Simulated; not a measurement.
## The antisite Ta_Li in LiTaF6 (R-3) at charge +1

Wanted: the geometry of Ta_Li at charge +1 in LiTaF6 (R-3), and the states that it brings. We take a cell of 64 host atoms with 1 Li taken out and 1 Ta put in.

Main program and level: unnamed code; plane-wave PAW DFT, PBEsol; relaxation and single points of a defect supercell at fixed charge in a uniform background.

## (1) The starting structure

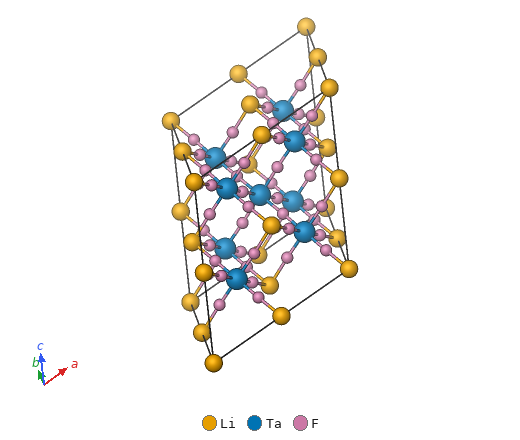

The cell as given, slightly off an axis (lithium orange, tantalum blue, fluorine pink). Bonds to atoms that aren't drawn are left out. Some periodic images of atoms are drawn too.

The cell holds 64 atoms: 7 Li, 9 Ta and 48 F. Cell: a = 11.134 Å, b = 11.134 Å, c = 11.134 Å, α = 60.0°, β = 60.0°, γ = 60.0°. It derives from LiTaF6 (space group R-3). Nearest the centre at fractional (0.250, 0.750, 0.750): Ta25 at 0.00 Å, F29 at 2.03 Å, F30 at 2.03 Å, F27 at 2.03 Å, F31 at 2.03 Å, F32 at 2.03 Å, F28 at 2.03 Å, Ta2 at 3.94 Å. The cell carries charge +1.

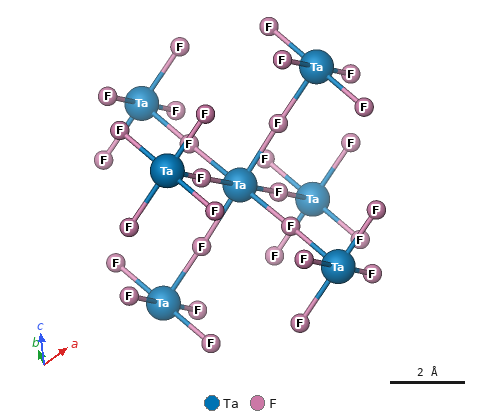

The atoms within 5 Å of the centre.

Structure file:

```xyz
64
Lattice="5.5634 3.2120 9.0934 -5.5634 3.2120 9.0934 0.0000 -6.4240 9.0934" Properties=species:S:1:pos:R:3 pbc="T T T"
Li    0.0000    0.0000    6.8200
Ta    0.0000    0.0000    0.0000
F     1.4170   -0.8578    7.9924
F    -1.4514   -0.7983    7.9924
F     0.0343    1.6561    7.9924
F    -1.4170    0.8578    5.6477
F     1.4514    0.7983    5.6477
F    -0.0343   -1.6561    5.6477
Li    0.0000   -3.2120   11.3667
Ta    0.0000   -3.2120    4.5467
F     1.4170   -4.0698   12.5391
F    -1.4514   -4.0103   12.5391
F     0.0343   -1.5559   12.5391
F    -1.4170   -2.3542   10.1944
F     1.4514   -2.4137   10.1944
F    -0.0343   -4.8681   10.1944
Li   -2.7817    1.6060   11.3667
Ta   -2.7817    1.6060    4.5467
F    -1.3646    0.7482   12.5391
F    -4.2331    0.8077   12.5391
F    -2.7474    3.2621   12.5391
F    -4.1987    2.4638   10.1944
F    -1.3303    2.4043   10.1944
F    -2.8160   -0.0501   10.1944
Ta   -2.7817   -1.6060   15.9134
Ta   -2.7817   -1.6060    9.0934
F    -1.3646   -2.4638   17.0858
F    -4.2331   -2.4043   17.0858
F    -2.7474    0.0501   17.0858
F    -4.1987   -0.7482   14.7411
F    -1.3303   -0.8077   14.7411
F    -2.8160   -3.2621   14.7411
Li    2.7817    1.6060   11.3667
Ta    2.7817    1.6060    4.5467
F     4.1987    0.7482   12.5391
F     1.3303    0.8077   12.5391
F     2.8160    3.2621   12.5391
F     1.3646    2.4638   10.1944
F     4.2331    2.4043   10.1944
F     2.7474   -0.0501   10.1944
Li    2.7817   -1.6060   15.9134
Ta    2.7817   -1.6060    9.0934
F     4.1987   -2.4638   17.0858
F     1.3303   -2.4043   17.0858
F     2.8160    0.0501   17.0858
F     1.3646   -0.7482   14.7411
F     4.2331   -0.8077   14.7411
F     2.7474   -3.2621   14.7411
Li    0.0000    3.2120   15.9134
Ta    0.0000    3.2120    9.0934
F     1.4170    2.3542   17.0858
F    -1.4514    2.4137   17.0858
F     0.0343    4.8681   17.0858
F    -1.4170    4.0698   14.7411
F     1.4514    4.0103   14.7411
F    -0.0343    1.5559   14.7411
Li    0.0000    0.0000   20.4601
Ta    0.0000    0.0000   13.6401
F     1.4170   -0.8578   21.6325
F    -1.4514   -0.7983   21.6325
F     0.0343    1.6561   21.6325
F    -1.4170    0.8578   19.2878
F     1.4514    0.7983   19.2878
F    -0.0343   -1.6561   19.2878
```

Known beforehand: the electronic dielectric constant, 2.05, and the static one, 6.02, from a response run on this crystal (DFPT, PBEsol) at that run's own cell.

The cell's shortest repeat is 11.1 Å.

The total moment is held at 1 μB.

## (2) Relaxation, PBEsol

Each atom starts 0.05 Å or so off its site in a random direction: a symmetric start keeps its symmetry, and would miss off-centre moves and Jahn–Teller distortions. Forces are taken at one point at (¼, ¼, ¼). The cell holds 1 electron fewer than the neutral one, with a uniform background that keeps it neutral on the whole. The electron count is odd, so at least one spin is unpaired; this run locks the moment at 1 μB.

Input file qp1_M1.relax/input.yaml:

```yaml
crystal:
  lattice:
    - [2.78168827, 1.60600849, 4.54669974]
    - [-2.78168827, 1.60600849, 4.54669974]
    - [0.0, -3.21201693, 4.54669976]
  atoms:
    - { symbol: Li, position: [0.5, 0.5, 0.5] }
    - { symbol: Ta, position: [0.0, 0.0, 0.0] }
    - { symbol: F, position: [0.75164152, 0.24222291, 0.76398235] }
    - { symbol: F, position: [0.24222291, 0.76398235, 0.75164152] }
    - { symbol: F, position: [0.76398235, 0.75164152, 0.24222291] }
    - { symbol: F, position: [0.24835848, 0.75777709, 0.23601765] }
    - { symbol: F, position: [0.75777709, 0.23601765, 0.24835848] }
    - { symbol: F, position: [0.23601765, 0.24835848, 0.75777709] }
  supercell: [2, 2, 2]
  defects: [{ substitution: { at: 24, symbol: Ta } }]
total_charge: 1
basis:
  ecutwfc: 420
  xc_grid: 2
hamiltonian:
  xc: pbesol
kpoints:
  mp_grid: { grid: [1, 1, 1], shift: [0.25, 0.25, 0.25] }
magnetization:
  spin_polarized: true
  initial_magnetization: 1
  spin_locking: { lock_magnetization: hard }
scf:
  occupations: { method: fixed }
  max_iter: 60
output:
  forces: true
  charged_corrections: { epsilon: 2.05, static_epsilon: 6.02 }
relax:
  f_tol: 0.02
  max_steps: 80
  random_displacement: { amplitude: 0.05, seed: 2260 }
checkpoint:
  write: "../qp1_M1.relax.run"
  compress: false
  write_wavefunctions: true
  write_every: 100000
```

On the command line:

```
$ dft run input.yaml --threads 4 --pin off --max-ram 7536MiB --backend cpu --events-out ev --progress --plain --runs-dir out
```

Numbers of over 12 decimals in the logs are rounded to 6 here.

What it wrote:

```text
[... repeated set-up lines and file paths are left out, and long positions are rounded to six places ...]
Engine: dft, aarch64-unknown-linux-gnu
Pseudopotentials: kind: paw
Pseudopotential: Li, paw, valence charge 3, recommended cutoff 420 eV (normal), Li.paw
Pseudopotential: Ta, paw, valence charge 13, recommended cutoff 420 eV (normal), Ta.paw
Pseudopotential: F, paw, valence charge 7, recommended cutoff 420 eV (normal), F.paw
Functional definition: PBEsol
  exchange = pbesol_x
  correlation = pbesol_c
Crystal: 64 atoms, lattice volume = 974.976 Å³
Basis set: ecut = 420 eV, 19063 PW (Γ), exchange–correlation on 150×150×150 points (8 copies of the dense FFT grid, shifted against one another)
Bands: 301, of which v1, the nominal top of the filled ones, is band 237 counted from 1 (236 counted from 0)
Symmetry: 1 space group operations
k-points: 1
Non-local potential: Li, projectors of the file, l = 0: 3, l = 1: 2, l = 2: 1
Non-local potential: Ta, projectors of the file, l = 0: 3, l = 1: 2, l = 2: 2, l = 3: 1
Non-local potential: F, projectors of the file, l = 0: 2, l = 1: 2, l = 2: 1
PAW form: soft (Blöchl's): semilocal exchange-correlation on the pseudo side does not see the compensation charge
PAW frozen core: Ta, regenerated for the run's functional, and the local potential with it (the file was generated under x = pbe(κ = 0.804, μ = 0.219515), c = pbe(β = 0.066725))
PAW frozen core: F, regenerated for the run's functional, and the local potential with it (the file was generated under x = pbe(κ = 0.804, μ = 0.219515), c = pbe(β = 0.066725))
PAW one-centre angular grid: Li, 110 points (default); XC on 64 Gauss nodes
PAW one-centre angular grid: Ta, 590 points (default); XC on 64 Gauss nodes
PAW one-centre angular grid: F, 110 points (default); XC on 64 Gauss nodes
Initial density: superposition of atomic densities (chi_scale 0.1, normalization cell, long waves kept (reshape's long-wave potential 0.59 eV rms))
Starting moments: Σ|m| = 1 μB on 64 of 64 sites
Initial wavefunctions: pseudopotential atomic-orbital guess
Functional: x = pbesol(κ = 0.804, μ = 0.123457), c = pbesol(β = 0.046)
SCF iter   1: F=—  HF=-128192.336067 eV  |F-HF|=—  |Δ(HF+E_count)|=         —  Δρ=4.16e-2 (↑4.16e-2 ↓3.82e-2)  dr2=9.25e1  dr2_m=3.18e-1  M=1.000 μB ∫|m|=1.081 μB  β_m=0.30  ethr=3.10e-3  ⟨swp⟩=5.0  Hψ=1822  notcnv=0  defer=116
preconditioner: auto → Resta (q_TF=auto, 2.418 Å⁻¹)  ε∞=3.7  [insulator: Δε(μ)=0.010 eV  Ē_g=14.185 eV  n_scr=258 (ndim 8)  ℏωp=23.4 eV  f_vac=0.202  ε∞_Penn≈3.7]
spin=Collinear: Resta preconditioning applied to the charge; magnetization (m = ρ↑ − ρ↓) channel mixes plain (no charge-response kernel on spin).
SCF iter   2: F=—  HF=-128175.721162 eV  |F-HF|=—  |Δ(HF+E_count)|=    1.66e1  Δρ=2.09e-2 (↑2.09e-2 ↓1.95e-2)  dr2=1.93e1  dr2_m=1.35e-1  M=1.000 μB ∫|m|=1.066 μB  β_m=0.38  ethr=3.10e-3  ⟨swp⟩=3.0  Hψ=1120  notcnv=0  defer=119
SCF iter   3: F=—  HF=-128171.932308 eV  |F-HF|=—  |Δ(HF+E_count)|=    3.79e0  Δρ=1.14e-2 (↑1.14e-2 ↓1.13e-2)  dr2=6.16e0  dr2_m=1.87e-2  M=1.000 μB ∫|m|=1.141 μB  β_m=0.42  ethr=3.10e-3  ⟨swp⟩=3.0  Hψ=1040  notcnv=0  defer=120
SCF iter   4: F=—  HF=-128170.845018 eV  |F-HF|=—  |Δ(HF+E_count)|=    1.09e0  Δρ=8.20e-3 (↑8.20e-3 ↓7.46e-3)  dr2=2.45e0  dr2_m=1.64e-2  M=1.000 μB ∫|m|=1.156 μB  β_m=0.52  ethr=1.30e-3  ⟨swp⟩=2.0  Hψ=644  notcnv=0  defer=123
SCF iter   5: F=—  HF=-128170.877714 eV  |F-HF|=—  |Δ(HF+E_count)|=   3.27e-2  Δρ=8.19e-3 (↑8.19e-3 ↓7.28e-3)  dr2=2.99e0  dr2_m=1.13e-2  M=1.000 μB ∫|m|=1.188 μB  β_m=0.43  ethr=5.18e-4  ⟨swp⟩=4.0  Hψ=958  notcnv=0  defer=125
SCF iter   6: F=—  HF=-128170.634481 eV  |F-HF|=—  |Δ(HF+E_count)|=   2.43e-1  Δρ=6.92e-3 (↑6.92e-3 ↓5.70e-3)  dr2=9.88e-1  dr2_m=2.21e-2  M=1.000 μB ∫|m|=1.320 μB  β_m=0.49  ethr=5.18e-4  ⟨swp⟩=2.0  Hψ=648  notcnv=0  defer=121
SCF iter   7: F=—  HF=-128170.686293 eV  |F-HF|=—  |Δ(HF+E_count)|=   5.18e-2  Δρ=5.28e-3 (↑5.28e-3 ↓3.83e-3)  dr2=3.87e-1  dr2_m=7.35e-2  M=1.000 μB ∫|m|=1.718 μB  β_m=0.52  ethr=2.09e-4  ⟨swp⟩=3.0  Hψ=955  notcnv=0  defer=122
SCF iter   8: F=—  HF=-128170.799484 eV  |F-HF|=—  |Δ(HF+E_count)|=   1.13e-1  Δρ=3.13e-3 (↑3.13e-3 ↓2.50e-3)  dr2=6.31e-2  dr2_m=6.49e-2  M=1.000 μB ∫|m|=1.942 μB  β_m=0.76  ethr=8.18e-5  ⟨swp⟩=3.5  Hψ=923  notcnv=0  defer=125
SCF iter   9: F=—  HF=-128170.925480 eV  |F-HF|=—  |Δ(HF+E_count)|=   1.26e-1  Δρ=1.05e-3 (↑9.00e-4 ↓1.05e-3)  dr2=4.90e-2  dr2_m=8.95e-4  M=1.000 μB ∫|m|=1.993 μB  β_m=0.71  ethr=1.33e-5  ⟨swp⟩=5.0  Hψ=1103  notcnv=0  defer=125
SCF iter  10: F=—  HF=-128170.923361 eV  |F-HF|=—  |Δ(HF+E_count)|=   2.12e-3  Δρ=9.26e-4 (↑9.26e-4 ↓7.36e-4)  dr2=6.22e-3  dr2_m=4.70e-3  M=1.000 μB ∫|m|=1.997 μB  β_m=0.69  ethr=1.04e-5  ⟨swp⟩=3.0  Hψ=1030  notcnv=0  defer=125
SCF iter  11: F=—  HF=-128170.929503 eV  |F-HF|=—  |Δ(HF+E_count)|=   6.14e-3  Δρ=5.90e-4 (↑5.90e-4 ↓3.71e-4)  dr2=2.20e-3  dr2_m=1.43e-3  M=1.000 μB ∫|m|=1.989 μB  β_m=0.85  ethr=1.31e-6  ⟨swp⟩=3.0  Hψ=957  notcnv=0  defer=125
SCF iter  12: F=—  HF=-128170.932272 eV  |F-HF|=—  |Δ(HF+E_count)|=   2.77e-3  Δρ=2.88e-4 (↑2.88e-4 ↓1.88e-4)  dr2=1.19e-3  dr2_m=1.46e-4  M=1.000 μB ∫|m|=1.979 μB  β_m=0.88  ethr=4.66e-7  ⟨swp⟩=3.5  Hψ=957  notcnv=0  defer=125
SCF iter  13: F=—  HF=-128170.932750 eV  |F-HF|=—  |Δ(HF+E_count)|=   4.78e-4  Δρ=2.51e-4 (↑2.51e-4 ↓1.61e-4)  dr2=6.47e-4  dr2_m=1.61e-4  M=1.000 μB ∫|m|=1.974 μB  β_m=0.94  ethr=2.51e-7  ⟨swp⟩=2.0  Hψ=1063  notcnv=0  defer=125
SCF iter  14: F=—  HF=-128170.933042 eV  |F-HF|=—  |Δ(HF+E_count)|=   2.92e-4  Δρ=2.13e-4 (↑2.13e-4 ↓1.30e-4)  dr2=3.63e-4  dr2_m=1.56e-4  M=1.000 μB ∫|m|=1.968 μB  β_m=0.78  ethr=1.37e-7  ⟨swp⟩=3.0  Hψ=952  notcnv=0  defer=125
SCF iter  15: F=—  HF=-128170.933853 eV  |F-HF|=—  |Δ(HF+E_count)|=   8.11e-4  Δρ=1.65e-4 (↑1.65e-4 ↓1.26e-4)  dr2=2.13e-4  dr2_m=1.39e-4  M=1.000 μB ∫|m|=1.957 μB  β_m=0.45  ethr=7.68e-8  ⟨swp⟩=3.5  Hψ=1350  notcnv=0  defer=125
SCF iter  16: F=—  HF=-128170.934472 eV  |F-HF|=—  |Δ(HF+E_count)|=   6.19e-4  Δρ=1.50e-4 (↑1.50e-4 ↓1.08e-4)  dr2=6.09e-5  dr2_m=1.35e-4  M=1.000 μB ∫|m|=1.947 μB  β_m=0.94  ethr=4.49e-8  ⟨swp⟩=4.0  Hψ=1301  notcnv=0  defer=125
SCF iter  17: F=—  HF=-128170.935734 eV  |F-HF|=—  |Δ(HF+E_count)|=   1.26e-3  Δρ=1.41e-4 (↑1.41e-4 ↓1.17e-4)  dr2=3.55e-5  dr2_m=1.38e-4  M=1.000 μB ∫|m|=1.929 μB  β_m=0.96  ethr=1.29e-8  ⟨swp⟩=4.5  Hψ=1568  notcnv=0  defer=125
SCF iter  18: F=—  HF=-128170.936877 eV  |F-HF|=—  |Δ(HF+E_count)|=   1.14e-3  Δρ=1.37e-4 (↑1.37e-4 ↓1.17e-4)  dr2=3.42e-5  dr2_m=1.35e-4  M=1.000 μB ∫|m|=1.910 μB  β_m=0.99  ethr=7.50e-9  ⟨swp⟩=4.0  Hψ=1537  notcnv=0  defer=125
[...]
SCF iter   6: F=-128172.841259 eV  HF=-128172.841259 eV  |F-HF|=7.54e-9  |Δ(HF+E_count)|=   6.60e-7  Δρ=2.41e-6 (↑2.41e-6 ↓2.18e-6)  dr2=4.55e-8  dr2_m=4.17e-8  M=1.000 μB ∫|m|=1.848 μB  β_m=0.96  ethr=6.33e-12  ⟨swp⟩=1.0  Hψ=2299  notcnv=0
SCF iter   7: F=—  HF=-128172.841260 eV  |F-HF|=—  |Δ(HF+E_count)|=   8.57e-7  Δρ=2.14e-6 (↑2.14e-6 ↓2.05e-6)  dr2=1.19e-7  dr2_m=6.78e-9  M=1.000 μB ∫|m|=1.849 μB  β_m=0.74  ethr=6.33e-12  ⟨swp⟩=4.5  Hψ=1712  notcnv=0  defer=125
iter 8 did not close the SCF: its close was put off for a magnetic moment that had not settled (scf_convergence_deferred on its scf_iter line)
SCF iter   8: F=-128172.841260 eV  HF=-128172.841260 eV  |F-HF|=2.82e-9  |Δ(HF+E_count)|=   5.68e-8  Δρ=6.42e-7 (↑6.18e-7 ↓6.42e-7)  dr2=4.68e-9  dr2_m=2.83e-9  M=1.000 μB ∫|m|=1.849 μB  β_m=0.87  ethr=6.33e-12  ⟨swp⟩=1.0  Hψ=2027  notcnv=0
iter 9 did not close the SCF: its close was put off for a magnetic moment that had not settled (scf_convergence_deferred on its scf_iter line)
SCF iter   9: F=-128172.841260 eV  HF=-128172.841260 eV  |F-HF|=5.68e-10  |Δ(HF+E_count)|=   1.30e-8  Δρ=7.08e-7 (↑7.08e-7 ↓4.83e-7)  dr2=3.10e-9  dr2_m=2.54e-9  M=1.000 μB ∫|m|=1.849 μB  β_m=0.93  ethr=1.00e-12  ⟨swp⟩=1.0  Hψ=2026  notcnv=0
iter 10 did not close the SCF: its close was put off for a magnetic moment that had not settled (scf_convergence_deferred on its scf_iter line)
SCF iter  10: F=-128172.841260 eV  HF=-128172.841260 eV  |F-HF|=1.02e-9  |Δ(HF+E_count)|=   5.82e-9  Δρ=5.94e-7 (↑5.85e-7 ↓5.94e-7)  dr2=4.14e-9  dr2_m=2.36e-9  M=1.000 μB ∫|m|=1.849 μB  β_m=0.97  ethr=1.00e-12  ⟨swp⟩=1.0  Hψ=1553  notcnv=0
iter 11 did not close the SCF: its close was put off for a magnetic moment that had not settled (scf_convergence_deferred on its scf_iter line)
SCF iter  11: F=-128172.841260 eV  HF=-128172.841260 eV  |F-HF|=2.55e-9  |Δ(HF+E_count)|=   8.51e-9  Δρ=6.45e-7 (↑4.35e-7 ↓6.45e-7)  dr2=5.47e-9  dr2_m=2.08e-9  M=1.000 μB ∫|m|=1.849 μB  β_m=0.98  ethr=1.00e-12  ⟨swp⟩=1.0  Hψ=1698  notcnv=0
iter 12 did not close the SCF: its close was put off for a magnetic moment that had not settled (scf_convergence_deferred on its scf_iter line)
SCF iter  12: F=-128172.841260 eV  HF=-128172.841260 eV  |F-HF|=2.15e-9  |Δ(HF+E_count)|=   1.06e-8  Δρ=6.31e-7 (↑6.31e-7 ↓3.16e-7)  dr2=4.76e-9  dr2_m=1.67e-9  M=1.000 μB ∫|m|=1.850 μB  β_m=0.99  ethr=1.00e-12  ⟨swp⟩=1.0  Hψ=1842  notcnv=0
iter 13 did not close the SCF: its close was put off for a magnetic moment that had not settled (scf_convergence_deferred on its scf_iter line)
SCF iter  13: F=-128172.841260 eV  HF=-128172.841260 eV  |F-HF|=2.71e-8  |Δ(HF+E_count)|=   1.63e-8  Δρ=7.92e-7 (↑7.92e-7 ↓5.35e-7)  dr2=3.09e-8  dr2_m=1.92e-9  M=1.000 μB ∫|m|=1.850 μB  β_m=0.78  ethr=1.00e-12  ⟨swp⟩=1.0  Hψ=1993  notcnv=0  recentre
SCF iter  14: F=-128172.841260 eV  HF=-128172.841260 eV  |F-HF|=2.43e-9  |Δ(HF+E_count)|=   1.70e-8  Δρ=4.05e-7 (↑3.79e-7 ↓4.05e-7)  dr2=3.92e-9  dr2_m=4.60e-10  M=1.000 μB ∫|m|=1.850 μB  ethr=1.00e-12  ⟨swp⟩=1.0  Hψ=2027  notcnv=0
SCF 5 converged in 14 iterations: F = -128172.841260 eV  dr2 = 3.92e-9
relax step   5: F+E_penalty+E_count = -128172.84125973 eV  Δ(F+E_penalty+E_count) = -2.943e-6 eV  max|allowed force component| = 1.820e-2 eV/Å  Δτ_max = 0.0000 Å  (14 SCF iters, accepted)
NSCF: frozen V_eff on 1 k-points
the band table was solved once a step of the walk had ended and its energy, with any forces and stress, was formed, with the checks that follow a solve (2509 applications of the Hamiltonian). They found nothing against the state; [...]
SCF converged after 14 iterations
Stability checked in part: among states of this total moment the steps that led to this state did not find it unstable. No probe was made; neither looks for a lower state of another moment (fixed_total_moment; see scf.lower_state_search)
Magnetization: 1.0000 μB (237.0000 up, 236.0000 down)
Absolute magnetization: 1.8874 μB (∫|ρ↑−ρ↓|, with the PAW one-centre terms)
Spin contamination: 1.0020 ħ² per cell (⟨S²⟩ above its minimum at these occupations)
Per-site moments (μB) at R_I (Å): [(1.6002990942443445e-5, 0.834534), (0.011611, 0.774677), (0.00134273, 0.785711), [... 61 left out ...]
Free energy (F): -128172.841260 eV
Harris-Foulkes:  -128172.841260 eV  (|F-HF|=2.43e-9)
Internal energy: -128172.841260 eV  (E = F + TS)
E sigma→0 (E₀):  -128172.841260 eV
Fermi energy:    5.097555 (↑ 4.923794, ↓ 5.097555) eV
--- Per-component energies (eV) ---
  E_band       = -6137.394071
  E_kinetic    = 13275.175716
  E_local      = -48504.629411  (includes V_loc(G=0)·N_el)
  E_nonlocal   = 3460.711287
  E_hartree    = 18325.270001
  E_xc         = -5760.191841
  E_vxc        = -6741.916719  (∫ρ·V_xc dr)
  E_paw        = -83886.635484  (= ΣΔE_a)
  E_vpaw       = -4277.373767  (= ΣTr[D̂ρ^β])
  E_aug_tail   = 0.099495  (compensation charges beyond the density's cutoff)
  E_ewald      = -25086.601088
  E_core_change = 3.960065  (= ΣΔE_core)
  E_smearing   = -0.000000  (= −TS)
  E_closure    = 0.000000  (closes the sum)
  E_deformation_potential = 10.171502  (in the stress; not in F)
  Σ components = -128172.841260   (vs F -128172.841260, Δ=0.00e0)
--- Forces (eV/Å), atoms counted from 1 ---
  atom   1  Li     0.00596749     0.00332966     0.00273216
  atom   2  Ta    -0.00710234     0.00523421     0.01007620
  [... 22 atoms left out ...]
  atom  25  Ta    -0.00138321     0.00236720     0.00134115
  [... 1 atom left out ...]
  atom  27  F      0.00611905    -0.00699593    -0.00166074
  atom  28  F      0.00893541     0.01589001    -0.00803831
  atom  29  F     -0.00619475    -0.01689475    -0.01386776
  atom  30  F     -0.00077891     0.01405218     0.00441770
  atom  31  F     -0.00285422    -0.01820275     0.01373508
  atom  32  F      0.00997800     0.00867250     0.01181870
  [... 9 atoms left out ...]
  atom  42  Ta     0.00776903     0.00191428    -0.00552812
  [... 7 atoms left out ...]
  atom  50  Ta    -0.00713750     0.00067192    -0.00192378
  [... 14 atoms left out ...]
  max |Σ_I F_I| component: 1.65e-6 eV/Å
--- Charged-cell corrections in eV (Makov–Payne, q = +1.000 e, ε = 6.020) ---
  F (periodic)     = -128172.841260  (uncorrected; the corrections below are reported, never added to it)
  E_corr1          = +0.348364  (monopole, q²α_M/2εL)
  F Makov-Payne    = -128172.492895  (F + E_corr1; no measured alignment; for a localised charge, not one spread in a band: unchecked)
  no potential alignment in this run, which stands beside a crystal: run the host's input off dft write-host-input, and read the two finished runs by dft place-levels (neither reads a slab, a wire or a sheet, whose cell leaves a vacuum)
--- Band table (eV) ---
  k-point 0 ↑: bands = ["-66.5573", "-66.5563", "-66.5325", "-66.5310", [... 293 left out ...] "11.8711", "11.8824", "12.7645", "12.7728"]
  k-point 0 ↓: bands = ["-66.5199", "-66.5196", "-66.5180", "-66.5173", [... 293 left out ...] "11.8928", "11.9087", "12.7582", "12.8370"]
--- Relaxed structure (5 steps of the walk, 5 accepted, 0 SCFs on fresh bases) ---
  F+E_penalty+E_count = -128172.84125973 eV   max|allowed force component| = 1.820e-2 eV/Å
  atoms:
    - { symbol: Li, position: [0.249598, 0.249502, 0.250217] }
    - { symbol: Ta, position: [-0.007177, 0.004921, 0.007073] }
    [... 22 atoms left out ...]
    - { symbol: Ta, position: [0.249661, 0.748604, 0.749748] }
    [... 1 atom left out ...]
    - { symbol: F, position: [0.377536, 0.620252, 0.880202] }
    - { symbol: F, position: [0.118706, 0.880378, 0.876187] }
    - { symbol: F, position: [0.384754, 0.871612, 0.620004] }
    - { symbol: F, position: [0.122793, 0.876999, 0.618212] }
    - { symbol: F, position: [0.381816, 0.617557, 0.622568] }
    - { symbol: F, position: [0.113792, 0.626357, 0.880792] }
    [... 9 atoms left out ...]
    - { symbol: Ta, position: [0.506147, 0.005510, 0.493797] }
    [... 7 atoms left out ...]
    - { symbol: Ta, position: [0.508638, 0.491841, 0.004445] }
    [... 14 atoms left out ...]
```

Elapsed: 6.8 min, on 4 threads of Arm Neoverse V2, shared host; peak memory 3.2 GiB; 27 min of CPU time.

(Part 1 of 2 ends here.)

[Logs are printed without paths, hosts, clocks, repeated set-up lines and the standing remarks that a program may print on its own settings, such as how far it seeks lower states.]

[Hosts, paths, dates, database ids (printed as entryN), source tags and the programs' standing remarks are cut or masked in the printed files.]

[A defect's name tells the site on which it was built; relaxed atoms can leave that site.]

[For some hosts the program warned that the k-mesh of the response run may be too coarse for force constants and the static dielectric constant; such warnings are not shown here.]
